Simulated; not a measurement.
**Run report: C₂H₉GaSi, single-point calculation**

System: C₂H₉GaSi.
Method: RKS B97/6-31G.

The geometry was changed on purpose from one at this level: PBE0-D4/def2-TZVP. Figures and captions count atoms from 1; the log counts them from 0 in places.

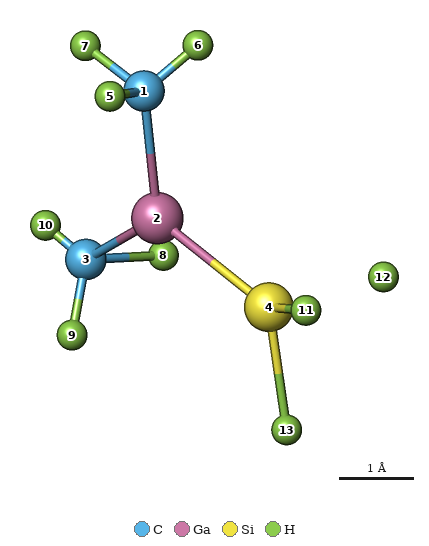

Fig. 1: The structure (ball-and-stick view, seen at a tilt; atoms are numbered from 1 in the order of the input). Sticks mark near contacts.

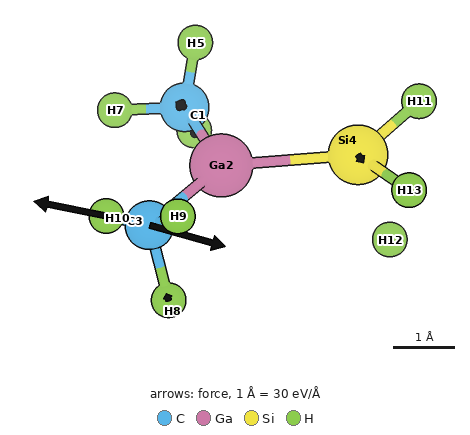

Fig. 2: Forces on the atoms as black arrows (ball-and-stick view, seen at a tilt; atoms are numbered from 1 in the order of the input); the smallest are left out. The largest act on C3 (39.98 eV/Å); H10 (37.76 eV/Å). The geometry is not a stationary point of this energy.

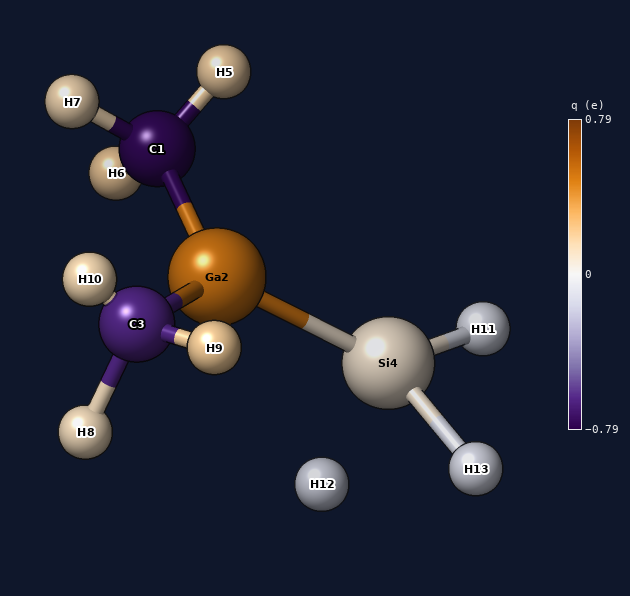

Fig. 3: Mulliken charges, as the colour of each atom (ball-and-stick view, seen at a tilt; atoms are numbered from 1 in the order of the input; Mulliken charges depend strongly on the basis). By element: C −0.76 to −0.63, Ga +0.51, Si +0.09 and H −0.10 to +0.20 e.

The input and output of the run follow.

**Input file**
```yaml
crystal:
  periodic: [false, false, false]
  atoms:
    - {symbol: C, position_ang: [-0.030096, 1.486454, -1.217514]}
    - {symbol: Ga, position_ang: [0.255878, 0.051600, 0.000041]}
    - {symbol: C, position_ang: [1.496662, 0.151814, 1.537455]}
    - {symbol: Si, position_ang: [-1.082389, -1.695821, -0.618596]}
    - {symbol: H, position_ang: [0.321913, 1.224408, -2.225529]}
    - {symbol: H, position_ang: [-0.858480, 1.972149, -1.143728]}
    - {symbol: H, position_ang: [0.672440, 2.371145, -0.938597]}
    - {symbol: H, position_ang: [0.561223, 0.254872, 2.515694]}
    - {symbol: H, position_ang: [1.876753, -0.835992, 1.572504]}
    - {symbol: H, position_ang: [1.947465, 0.739492, 1.517987]}
    - {symbol: H, position_ang: [-1.706514, -2.196107, -1.790064]}
    - {symbol: H, position_ang: [-2.586925, -1.363329, 0.303122]}
    - {symbol: H, position_ang: [-0.920741, -3.216458, 0.147805]}
basis:
  gaussian: {orbitals: 6-31G, final_grid: {core_spheres: 20, valence_spheres: 16, degree: 47}}
hamiltonian: {xc: {name: B97}}
output: {forces: true}
```

Launched with:
```bash
dft run in.yaml --threads 4 --pin off --events-out ev --progress --plain --max-ram 10444MiB
```

**Log**
```
Functional definition: B97
  name "B97"
  cite "Becke, J. Chem. Phys. 107, 8554 (1997) doi:10.1063/1.475007"
  parameter cx = 0.1943
  parameter cx0 = 0.8094
  parameter cx1 = 0.5073
  parameter cx2 = 0.7481
  parameter css0 = 0.1737
  parameter css1 = 2.3487
  parameter css2 = -2.4868
  parameter cos0 = 0.9454
  parameter cos1 = 0.7471
  parameter cos2 = -4.5961
  exchange = spin_sum(e_x_unif_s*poly(b97_u_x, cx0, cx1, cx2)) + cx*exact_x
  correlation = spin_sum(e_c_pw_same_spin*poly(b97_u_same, css0, css1, css2))
      + integral(e_c_pw_opposite_spin*poly(b97_u_opposite, cos0, cos1, cos2))
932 factors; integrals over basis functions are off by at most 2.6e-4 eV
mean field evaluation 1: about -62442.9687 eV, gradient 6.8e1 eV
mean field evaluation 2: about -62435.5030 eV, gradient 8.1e1 eV
mean field evaluation 4: about -62454.2582 eV, gradient 3.5e0 eV
mean field evaluation 8: about -62454.3845 eV, gradient 1.8e-1 eV
mean field evaluation 16: about -62454.3846 eV, gradient 3.1e-5 eV
mean field -62454.38462504 eV, -2295.1563018677 hartree, gradient 3.0e-5 eV, S^2 0.000000; 0 other end points of the search recorded, 0 dependent functions left out
the calculation of the forces begins
reference -62454.38465656 eV, -2295.1563030263 hartree; 33, 33 occupied and 45, 45 virtual orbitals, 932 factors
Total energy: -62454.38465656 eV, -2295.1563030263 hartree
Atom 0 at    -0.030096     1.486454    -1.217514 Å, force     7.357685    -0.026960    -0.118756 eV/Å
Atom 1 at     0.255878     0.051600     0.000041 Å, force     0.980797     0.741386     0.433848 eV/Å
Atom 2 at     1.496662     0.151814     1.537455 Å, force   -27.247196   -29.144844     2.582034 eV/Å
Atom 3 at    -1.082389    -1.695821    -0.618596 Å, force    -2.509716    -3.085504     3.901096 eV/Å
Atom 4 at     0.321913     1.224408    -2.225529 Å, force    -0.673682    -0.030289    -0.094199 eV/Å
Atom 5 at    -0.858480     1.972149    -1.143728 Å, force    -6.292074     2.565384    -0.216558 eV/Å
Atom 6 at     0.672440     2.371145    -0.938597 Å, force    -0.383291    -1.306669    -0.217148 eV/Å
Atom 7 at     0.561223     0.254872     2.515694 Å, force     3.148296    -0.305438    -2.680642 eV/Å
Atom 8 at     1.876753    -0.835992     1.572504 Å, force     0.833114    -0.822734     0.751522 eV/Å
Atom 9 at     1.947465     0.739492     1.517987 Å, force    23.146332    29.826077    -0.519971 eV/Å
Atom 10 at    -1.706514    -2.196107    -1.790064 Å, force    -0.463005    -0.102197    -1.874464 eV/Å
Atom 11 at    -2.586925    -1.363329     0.303122 Å, force     1.922647    -0.118366    -1.147636 eV/Å
Atom 12 at    -0.920741    -3.216458     0.147805 Å, force     0.180095     1.810155    -0.799126 eV/Å
Dipole moment:     0.373728     0.388461    -0.075177 e Å
```

**Results in brief**

| quantity | value |
| --- | --- |
| outcome | converged |
| total energy | −62454.3847 eV |
| SCF solution under orbital rotations | stable |
| largest force (length of the vector) | 39.981 eV/Å |
| dipole moment | 2.61 D |
| hardware | 4 threads of Arm Neoverse V1, 23 GiB of memory available, shared host |
| wall time | 2.9 s (CPU time 10 s) |
| peak memory | 0.52 GiB |
